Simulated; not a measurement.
# Phonon branches of NaCl

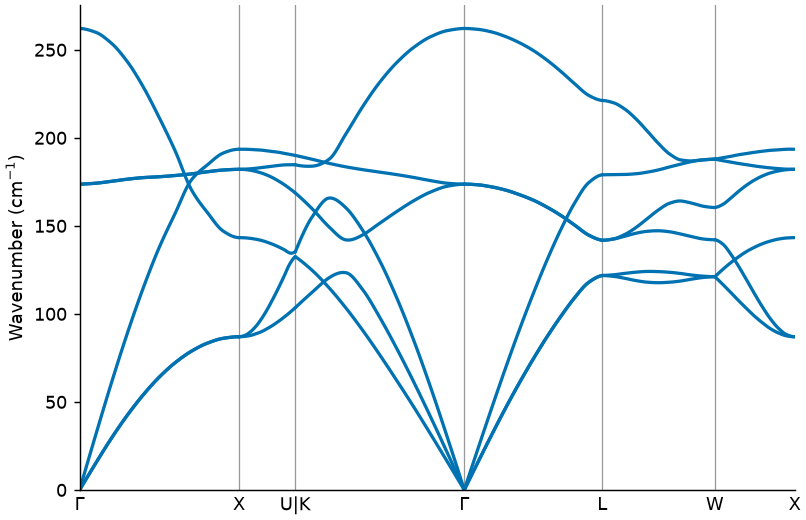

NaCl (space group Fm3̄m, No. 225), a = 5.608 Å. The plot shows phonons computed with r²SCAN by linear response on a 4 × 4 × 4 mesh of wavevectors, at the computed lattice constants.

The highest frequency on these lines is 262 cm⁻¹, at Γ. The slopes of the acoustic branches next to Γ give speeds of sound towards X of 2.5 km/s for the two transverse waves and 5.2 km/s for the longitudinal one. Along Γ–X, for example, the two lowest branches coincide: they are the transverse acoustic pair, which reaches 87.0 cm⁻¹ at X. Close to Γ the long-range electric field of the longitudinal optical vibrations matters: towards X the highest mode starts at 262 cm⁻¹, while without that field no zone-centre mode would lie above 174 cm⁻¹.

| point | frequencies (cm⁻¹) |
| --- | --- |
| Γ | 0.0 (3×), 174 (2×), 262 |
| X | 87.0 (2×), 143, 182 (2×), 194 |
| U, K | 104, 132, 135, 169, 185, 190 |
| L | 122 (2×), 142 (2×), 179, 221 |
| W | 121 (2×), 142, 160, 188 (2×) |

Run time: 6.5 min on 4 threads of Intel Xeon Platinum 8375C at 2.90GHz (Ice Lake), shared host (DFPT phonons, r2SCAN, NaCl, 2 atoms, k-mesh 8×8×8, cutoff 500 eV, q-mesh 4×4×4).
